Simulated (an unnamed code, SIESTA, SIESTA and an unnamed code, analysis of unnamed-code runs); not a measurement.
**H_Br in LiBr (Fm-3m): how far do the levels depend on the basis, the k-points and the program? (SIESTA and the unnamed code)**

We place the charge-transition levels of H_Br in LiBr (Fm-3m) with atom-centred orbitals, then repeat the energies at other levels of method to see what holds. Model: a cell of 54 host atoms with 1 Br taken out and 1 H put in.

Main program and level: SIESTA and the unnamed code; SIESTA numerical-orbital DFT, PBEsol, DZP basis, PseudoDojo 0.4.1 potentials converted to PSML; charged supercells in a uniform background, point-charge correction with alignment at far sites.

### 1. The starting structure

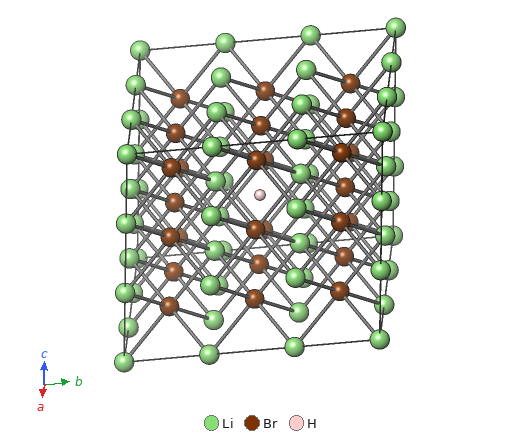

The cell as given, slightly off an axis (lithium green, bromine brown, hydrogen pink). Bonds to atoms that aren't drawn are left out. Some periodic images of atoms are drawn too.

The cell holds 54 atoms: 27 Li, 26 Br and 1 H. Its edges and angles: a = 11.371 Å, b = 11.371 Å, c = 11.371 Å, α = 60.0°, β = 60.0°, γ = 60.0°. It derives from LiBr (space group Fm-3m). Nearest the centre at fractional (0.500, 0.500, 0.500): H28 at 0.00 Å, Li33 at 2.68 Å, Li51 at 2.68 Å, Li45 at 2.68 Å, Li47 at 2.68 Å, Li29 at 2.68 Å, Li35 at 2.68 Å, Br16 at 3.79 Å.

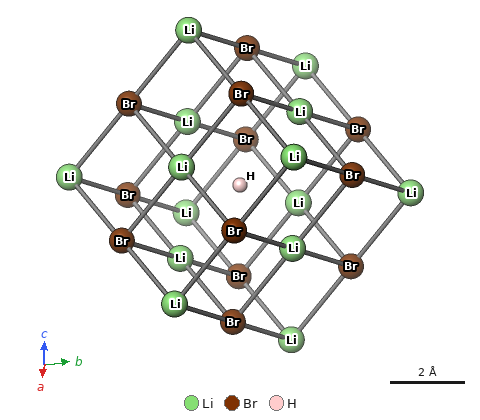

The atoms within 5 Å of the centre.

Coordinates:

```xyz
54
Lattice="0.0019 8.0406 8.0406 8.0406 0.0019 8.0406 8.0406 8.0406 0.0019" Properties=species:S:1:pos:R:3 pbc="T T T"
Li    0.0000    0.0000    0.0000
Br    2.6805    2.6805    2.6805
Li    2.6802    2.6802    0.0006
Br    5.3608    5.3608    2.6812
Li    5.3604    5.3604    0.0013
Br    8.0410    8.0410    2.6818
Li    2.6802    0.0006    2.6802
Br    5.3608    2.6812    5.3608
Li    5.3604    2.6809    2.6809
Br    8.0410    5.3614    5.3614
Li    8.0406    5.3611    2.6815
Br   10.7212    8.0416    5.3620
Li    5.3604    0.0013    5.3604
Br    8.0410    2.6818    8.0410
Li    8.0406    2.6815    5.3611
Br   10.7212    5.3620    8.0416
Li   10.7209    5.3617    5.3617
Br   13.4014    8.0423    8.0423
Li    0.0006    2.6802    2.6802
Br    2.6812    5.3608    5.3608
Li    2.6809    5.3604    2.6809
Br    5.3614    8.0410    5.3614
Li    5.3611    8.0406    2.6815
Br    8.0416   10.7212    5.3620
Li    2.6809    2.6809    5.3604
Br    5.3614    5.3614    8.0410
Li    5.3611    5.3611    5.3611
H     8.0416    8.0416    8.0416
Li    8.0413    8.0413    5.3617
Br   10.7218   10.7218    8.0423
Li    5.3611    2.6815    8.0406
Br    8.0416    5.3620   10.7212
Li    8.0413    5.3617    8.0413
Br   10.7218    8.0423   10.7218
Li   10.7215    8.0419    8.0419
Br   13.4020   10.7225   10.7225
Li    0.0013    5.3604    5.3604
Br    2.6818    8.0410    8.0410
Li    2.6815    8.0406    5.3611
Br    5.3620   10.7212    8.0416
Li    5.3617   10.7209    5.3617
Br    8.0423   13.4014    8.0423
Li    2.6815    5.3611    8.0406
Br    5.3620    8.0416   10.7212
Li    5.3617    8.0413    8.0413
Br    8.0423   10.7218   10.7218
Li    8.0419   10.7215    8.0419
Br   10.7225   13.4020   10.7225
Li    5.3617    5.3617   10.7209
Br    8.0423    8.0423   13.4014
Li    8.0419    8.0419   10.7215
Br   10.7225   10.7225   13.4020
Li   10.7221   10.7221   10.7221
Br   13.4027   13.4027   13.4027
```

Screening for the image-charge correction: ε∞ = 3.56, ε0 = 12.63, computed on the host (DFPT, PBEsol (unnamed code)).

The cell's shortest repeat is 11.4 Å.

### 2. The host's cell

The cell is relaxed in the program that runs the defects, since a lattice taken from elsewhere would leave a stress that the defect's energy picks up.

Input file host.fdf:

```
SystemName                      LiBr
SystemLabel                     host
NumberOfSpecies                 2
NumberOfAtoms                   2
%block ChemicalSpeciesLabel
  1    3 Li
  2   35 Br
%endblock ChemicalSpeciesLabel
LatticeConstant                 1.0 Ang
%block LatticeVectors
     0.000000000     2.705984683     2.705984683
     2.705984683     0.000000000     2.705984683
     2.705984683     2.705984683     0.000000000
%endblock LatticeVectors
AtomicCoordinatesFormat         Fractional
%block AtomicCoordinatesAndAtomicSpecies
     0.000000000     0.000000000     0.000000000  1
     0.500000000     0.500000000     0.500000000  2
%endblock AtomicCoordinatesAndAtomicSpecies
%block kgrid.MonkhorstPack
    7   0   0  0.00
    0   7   0  0.00
    0   0   7  0.00
%endblock kgrid.MonkhorstPack
XC.Functional                   GGA
XC.Authors                      PBEsol
PAO.BasisSize                   DZP
PAO.EnergyShift                 0.02 Ry
Mesh.Cutoff                     300 Ry
%block PAO.PolarizationScheme
  Li non-perturbative
%endblock PAO.PolarizationScheme
OccupationFunction              FD
ElectronicTemperature           0.01 eV
MaxSCFIterations                150
SCF.MustConverge                true
SCF.Mixer.Method                Pulay
SCF.Mixer.Weight                0.2
SCF.Mixer.History               10
SCF.DM.Tolerance                1.0e-4
SCF.H.Tolerance                 1.0e-3 eV
WriteForces                     true
Charge.Mulliken                 end
Diag.ParallelOverK              true
MD.TypeOfRun                    Broyden
MD.Steps                        90
MD.MaxForceTol                  0.01 eV/Ang
MD.MaxDispl                     0.15 Ang
WriteCoorStep                   true
AtomCoorFormatOut               Fractional
MD.VariableCell                 true
MD.MaxStressTol                 0.1 GPa
```

The run is started by

```
$ OMP_NUM_THREADS=1 mpirun -n 4 siesta host.fdf > host.out
```

Log:

```text
Version         : 5.4.2

                           ***********************
                           *  WELCOME TO SIESTA  *
                           ***********************

[...]
reinit: Reading from file host.fdf

reinit: -----------------------------------------------------------------------
reinit: System Name: LiBr
reinit: -----------------------------------------------------------------------
reinit: System Label: host
reinit: -----------------------------------------------------------------------

initatom: Reading input for the pseudopotentials and atomic orbitals ----------
Species number:   1 Atomic number:    3 Label: Li
Species number:   2 Atomic number:   35 Label: Br

[... pseudopotential checks and orbital generation ...]

prinput: Basis input

PAO.BasisType split

%block ChemicalSpeciesLabel
    1    3 Li                      # Species index, atomic number, species label
    2   35 Br                      # Species index, atomic number, species label
%endblock ChemicalSpeciesLabel

%block PAO.Basis                 # Define Basis set
# WARNING: This information might be incomplete!
Li                    3                    # Species label, number of l-shells
 n=1   0   1                         # n, l, Nzeta
   2.258
   1.000
 n=2   0   2                         # n, l, Nzeta
   8.082      6.285
   1.000      1.000
 n=2   1   1                         # n, l, Nzeta
   8.082
   1.000
Br                    2                    # Species label, number of l-shells
 n=4   0   2                         # n, l, Nzeta
   3.992      2.893
[...]
n=4   1   2 P   1                   # n, l, Nzeta, Polarization, NzetaPol
[...]
%endblock PAO.Basis

prinput: ----------------------------------------------------------------------

coor:   Atomic-coordinates input format  =     Fractional

[...]
siesta: System type = bulk

initatomlists: Number of atoms, orbitals, and projectors:      2    19    26

[... echo of the settings ...]

siesta: k-grid: Number of k-points = 172
siesta: k-points from Monkhorst-Pack grid
siesta: k-cutoff (effective) =    13.394 Ang
siesta: k-point supercell and displacements
siesta: k-grid:     7     0     0      0.000
siesta: k-grid:     0     7     0      0.000
siesta: k-grid:     0     0     7      0.000

diag: Algorithm                                     = D&C
diag: Absolute tolerance                            =  0.100E-15
diag: Orthogonalization factor                      =  0.100E-05

superc: Internal auxiliary supercell:     7 x     7 x     7  =     343
superc: Number of atoms, orbitals, and projectors:    686   6517   8918

                     ====================================
                        Begin Broyden opt. move =      0
                     ====================================

outcoor: Atomic coordinates (fractional):
[...]
outcell: Cell volume (Ang**3)        :     38.4929
[...]
Re-using DM from previous geometries...
Number of DMs in history: 1
 DM extrapolation coefficients:
1   1.00000
New DM after history re-use:

InitMesh: MESH = 36 x 36 x 36 = 46656
InitMesh: Mesh cutoff (required, used) =   300.000   373.873 Ry
[...]
iscf     Eharris(eV)        E_KS(eV)     FreeEng(eV)     dDmax    Ef(eV) dHmax(eV)
[...]
scf:    3     -624.693729     -624.693728     -624.693728  0.000206 -5.582934  0.000688
   scf:    4     -624.693728     -624.693728     -624.693728  0.000039 -5.582445  0.000004

SCF Convergence by DM+H criterion
max |DM_out - DM_in|         :     0.0000394001
max |H_out - H_in|      (eV) :     0.0000039076
SCF cycle converged after 4 iterations

Using DM_out to compute the final energy and forces

siesta: E_KS(eV) =             -624.6937

siesta: Atomic forces (eV/Ang):
     1   -0.000000   -0.000001   -0.000000
     2    0.000000    0.000000   -0.000000
   Tot   -0.000000   -0.000000   -0.000000
   Max    0.000001
   Res    0.000000    sqrt( Sum f_i^2 / 3N )
   Max    0.000001    constrained

Stress tensor Voigt[x,y,z,yz,xz,xy] (kbar):       -0.69       -0.69       -0.69       -0.09       -0.09       -0.09
(Free)E + p*V (eV/cell)     -624.6773
Target enthalpy (eV/cell)     -624.6937

siesta: Stress tensor (static) (eV/Ang**3):
[...]
siesta: Pressure (static):          0.68575389  kBar

siesta: Stress tensor (total) (eV/Ang**3):
[...]
siesta: Pressure (total):          0.68575389  kBar

outcoor: Relaxed atomic coordinates (fractional):
    0.00000000    0.00000000    0.00000003   1       1  Li
    0.50000000    0.50000000    0.50000000   2       2  Br

outcell: Unit cell vectors (Ang):
[...]
2.680213    0.000648    2.680213
        2.680213    2.680213    0.000648

outcell: Cell vector modules (Ang)   :    3.790394    3.790394    3.790394
outcell: Cell angles (23,13,12) (deg):     59.9840     59.9840     59.9840
outcell: Cell volume (Ang**3)        :     38.4929

[...]
siesta: Final energy (eV):
siesta:  Band Struct. =    -190.797497
siesta:       Kinetic =     262.885090
siesta:       Hartree =      84.153252
[...]
siesta:         Exch. =    -170.647113
siesta:         Corr. =     -15.330502
[...]
siesta:   Exch.-corr. =    -185.977615
siesta:  Ion-electron =    -462.938690
siesta:       Ion-ion =    -322.815765
[...]
siesta:         Total =    -624.693728
siesta:         Fermi =      -5.582445

siesta: Stress tensor (static) (eV/Ang**3):
siesta:    -0.000428   -0.000054   -0.000054
siesta:    -0.000054   -0.000428   -0.000054
siesta:    -0.000054   -0.000054   -0.000428

siesta: Constrained stress tensor (static) (eV/Ang**3):
siesta:    -0.000428   -0.000054   -0.000054
siesta:    -0.000054   -0.000428   -0.000054
siesta:    -0.000054   -0.000054   -0.000428

siesta: Cell volume =         38.492909 Ang**3

siesta: Pressure (static):
siesta:                Solid            Molecule  Units
siesta:           0.00000466          0.00000466  Ry/Bohr**3
siesta:           0.00042801          0.00042800  eV/Ang**3
siesta:           0.68575389          0.68573175  kBar

[...]
mulliken: Qtot =       10.000

Mulliken Atomic Populations:
Atom #   charge [q] valence [e]  Species
     1    -0.543156    3.543156  Li
     2     0.543156    6.456844  Br
 Total    -0.000000

Job completed
```

Wall time 14 s (4 MPI ranks of Arm Neoverse N1, shared host); peak memory 0.67 GiB.

The volume went from 39.63 to 38.49 Å³ (-2.9 %) in 8 steps.

### 3. Is the host at rest in this supercell?

The defect-free supercell is relaxed from atoms displaced by 0.05 Å at random. If the crystal tilts or distorts on its own, that energy would otherwise be counted to the defect.

Input file host.fdf:

```
SystemName                      LiBr
SystemLabel                     host
NumberOfSpecies                 2
NumberOfAtoms                   54
%block ChemicalSpeciesLabel
  1    3 Li
  2   35 Br
%endblock ChemicalSpeciesLabel
LatticeConstant                 1.0 Ang
%block LatticeVectors
     0.001944000     8.040639000     8.040639000
     8.040639000     0.001944000     8.040639000
     8.040639000     8.040639000     0.001944000
%endblock LatticeVectors
AtomicCoordinatesFormat         Fractional
%block AtomicCoordinatesAndAtomicSpecies
    -0.003137735    -0.003074683     0.003310010  1
     0.168192056     0.169827664     0.161549727  2
    -0.002988575     0.004806313     0.330842915  1
     0.166908549     0.163996752     0.504992003  2
[... 44 atom lines left out ...]
     0.667462695     0.666997252    -0.004881647  1
     0.830229740     0.838384004     0.164784774  2
     0.665033656     0.671349108     0.333980326  1
     0.831098919     0.838497485     0.497365834  2
     0.671676793     0.666617130     0.664983054  1
     0.828278288     0.833394761     0.836403902  2
%endblock AtomicCoordinatesAndAtomicSpecies
%block kgrid.MonkhorstPack
    1   0   0  0.25
    0   1   0  0.25
    0   0   1  0.25
%endblock kgrid.MonkhorstPack
XC.Functional                   GGA
XC.Authors                      PBEsol
PAO.BasisSize                   DZP
PAO.EnergyShift                 0.02 Ry
Mesh.Cutoff                     300 Ry
%block PAO.PolarizationScheme
  Li non-perturbative
%endblock PAO.PolarizationScheme
OccupationFunction              FD
ElectronicTemperature           0.01 eV
MaxSCFIterations                150
SCF.MustConverge                true
SCF.Mixer.Method                Pulay
SCF.Mixer.Weight                0.2
SCF.Mixer.History               10
SCF.DM.Tolerance                3.0e-4
SCF.H.Tolerance                 3.0e-3 eV
WriteForces                     true
Charge.Mulliken                 end
MD.TypeOfRun                    Broyden
MD.Steps                        90
MD.MaxForceTol                  0.02 eV/Ang
MD.MaxDispl                     0.15 Ang
WriteCoorStep                   true
AtomCoorFormatOut               Fractional
```

The run is started by

```
$ OMP_NUM_THREADS=1 mpirun -n 8 siesta host.fdf > host.out
```

Log:

```text
Version         : 5.4.2

                           ***********************
                           *  WELCOME TO SIESTA  *
                           ***********************

[...]
reinit: Reading from file host.fdf

reinit: -----------------------------------------------------------------------
reinit: System Name: LiBr
reinit: -----------------------------------------------------------------------
reinit: System Label: host
reinit: -----------------------------------------------------------------------

initatom: Reading input for the pseudopotentials and atomic orbitals ----------
Species number:   1 Atomic number:    3 Label: Li
Species number:   2 Atomic number:   35 Label: Br

[... pseudopotential checks and orbital generation ...]

prinput: Basis input

PAO.BasisType split

%block ChemicalSpeciesLabel
    1    3 Li                      # Species index, atomic number, species label
    2   35 Br                      # Species index, atomic number, species label
%endblock ChemicalSpeciesLabel

%block PAO.Basis                 # Define Basis set
# WARNING: This information might be incomplete!
[...]
siesta:         Exch. =   -4609.484090
siesta:         Corr. =    -413.872964
[...]
siesta:   Exch.-corr. =   -5023.357054
siesta:  Ion-electron =  -12506.516218
siesta:       Ion-ion =   -8716.007962
[...]
siesta:         Total =  -16865.525313
siesta:         Fermi =      -2.018645

siesta: Stress tensor (static) (eV/Ang**3):
siesta:    -0.003449    0.002123    0.002123
siesta:     0.002123   -0.003460    0.002127
siesta:     0.002123    0.002127   -0.003447

siesta: Cell volume =       1039.307734 Ang**3

siesta: Pressure (static):
siesta:                Solid            Molecule  Units
siesta:           0.00003760          0.00003794  Ry/Bohr**3
siesta:           0.00345199          0.00348375  eV/Ang**3
siesta:           5.53069502          5.58157941  kBar

[...]
mulliken: Qtot =      270.000

Mulliken Atomic Populations:
Atom #   charge [q] valence [e]  Species
     1    -0.533772    3.533772  Li
     2     0.535321    6.464679  Br
     3    -0.535011    3.535011  Li
     4     0.535126    6.464874  Br
     5    -0.534208    3.534208  Li
     6     0.535012    6.464988  Br
[...]
51    -0.534528    3.534528  Li
    52     0.535229    6.464771  Br
    53    -0.535839    3.535839  Li
    54     0.535174    6.464826  Br
 Total     0.000000

Job completed
```

The job ended after 75 s (8 MPI ranks; peak memory 1.8 GiB; 9.9 min of CPU time).

After 7 steps the atoms stand at most 0.01 Å from their symmetric sites, so the symmetric structure holds.

### 4. Band edges

Levels are counted from the valence top, which comes from the unit cell, dense mesh; the energy of the host comes from the defect-free supercell at the defects' own k-points, so that the host's part of the sampling error cancels.

Input file host.fdf:

```
SystemName                      LiBr
SystemLabel                     host
NumberOfSpecies                 2
NumberOfAtoms                   2
%block ChemicalSpeciesLabel
  1    3 Li
  2   35 Br
%endblock ChemicalSpeciesLabel
LatticeConstant                 1.0 Ang
%block LatticeVectors
     0.000648000     2.680213000     2.680213000
     2.680213000     0.000648000     2.680213000
     2.680213000     2.680213000     0.000648000
%endblock LatticeVectors
AtomicCoordinatesFormat         Fractional
%block AtomicCoordinatesAndAtomicSpecies
     0.000000000     0.000000000     0.000000000  1
     0.500000000     0.500000000     0.500000000  2
%endblock AtomicCoordinatesAndAtomicSpecies
%block kgrid.MonkhorstPack
   10   0   0  0.00
    0  10   0  0.00
    0   0  10  0.00
%endblock kgrid.MonkhorstPack
XC.Functional                   GGA
XC.Authors                      PBEsol
PAO.BasisSize                   DZP
PAO.EnergyShift                 0.02 Ry
Mesh.Cutoff                     300 Ry
%block PAO.PolarizationScheme
  Li non-perturbative
%endblock PAO.PolarizationScheme
OccupationFunction              FD
ElectronicTemperature           0.01 eV
MaxSCFIterations                150
SCF.MustConverge                true
SCF.Mixer.Method                Pulay
SCF.Mixer.Weight                0.2
SCF.Mixer.History               10
SCF.DM.Tolerance                1.0e-4
SCF.H.Tolerance                 1.0e-3 eV
WriteForces                     true
Charge.Mulliken                 end
Diag.ParallelOverK              true
```

The run is started by

```
$ OMP_NUM_THREADS=1 mpirun -n 2 siesta host.fdf > host.out
```

Log:

```text
Version         : 5.4.2

                           ***********************
                           *  WELCOME TO SIESTA  *
                           ***********************

[...]
reinit: Reading from file host.fdf

reinit: -----------------------------------------------------------------------
reinit: System Name: LiBr
reinit: -----------------------------------------------------------------------
reinit: System Label: host
reinit: -----------------------------------------------------------------------

initatom: Reading input for the pseudopotentials and atomic orbitals ----------
Species number:   1 Atomic number:    3 Label: Li
Species number:   2 Atomic number:   35 Label: Br

[... pseudopotential checks and orbital generation ...]

prinput: Basis input

PAO.BasisType split

%block ChemicalSpeciesLabel
    1    3 Li                      # Species index, atomic number, species label
    2   35 Br                      # Species index, atomic number, species label
%endblock ChemicalSpeciesLabel

%block PAO.Basis                 # Define Basis set
# WARNING: This information might be incomplete!
[...]
(Free)E + p*V (eV/cell)     -624.6779
Target enthalpy (eV/cell)     -624.6938
[...]
siesta: Final energy (eV):
siesta:  Band Struct. =    -190.798495
siesta:       Kinetic =     262.883972
siesta:       Hartree =      84.152219
siesta:         Exch. =    -170.646691
siesta:         Corr. =     -15.330519
siesta:   Exch.-corr. =    -185.977209
siesta:  Ion-electron =    -462.937000
siesta:       Ion-ion =    -322.815799
siesta:         Total =    -624.693817
siesta:         Fermi =      -5.584243
[...]
siesta: Stress tensor (static) (eV/Ang**3):
siesta:    -0.000414   -0.000054   -0.000054
siesta:    -0.000054   -0.000414   -0.000054
siesta:    -0.000054   -0.000054   -0.000414
[...]
siesta: Cell volume =         38.492879 Ang**3
[...]
siesta: Pressure (static):
siesta:                Solid            Molecule  Units
siesta:           0.00000451          0.00000451  Ry/Bohr**3
siesta:           0.00041432          0.00041432  eV/Ang**3
siesta:           0.66381187          0.66381188  kBar
[...]
mulliken: Qtot =       10.000

Mulliken Atomic Populations:
Atom #   charge [q] valence [e]  Species
     1    -0.543215    3.543215  Li
     2     0.543215    6.456785  Br
 Total    -0.000000

Job completed
```

Elapsed: 5.8 s, on 2 MPI ranks; peak memory 0.35 GiB.

The gap at this level is 5.54 eV.

Test of the sampling: at one point at (¼, ¼, ¼) the host's energy lies 22 meV an atom above its value on the primitive cell's dense mesh, a warning that formation energies at this sampling may be off by tenths of an eV.

[end of part 1 of 4]

[Logs are printed without paths, hosts, clocks, repeated set-up lines and the standing remarks that a program may print on its own settings, such as how far it seeks lower states.]

[Hosts, paths, dates, database ids (printed as entryN), source tags and the programs' standing remarks are cut or masked in the printed files.]

[For some hosts the program warned that the k-mesh of the response run may be too coarse for force constants and the static dielectric constant; such warnings are not shown here.]

[Charge tables in the logs are Mulliken or Hirshfeld populations, whose sizes and signs can differ; where basis functions stand at a vacancy, SIESTA counts their charge against the missing atom's valence.]

[In relaxation paths of CP2K, step 0 can be the structure after the first move, since the trajectory file begins there, and the last row can be the final structure solved once more.]
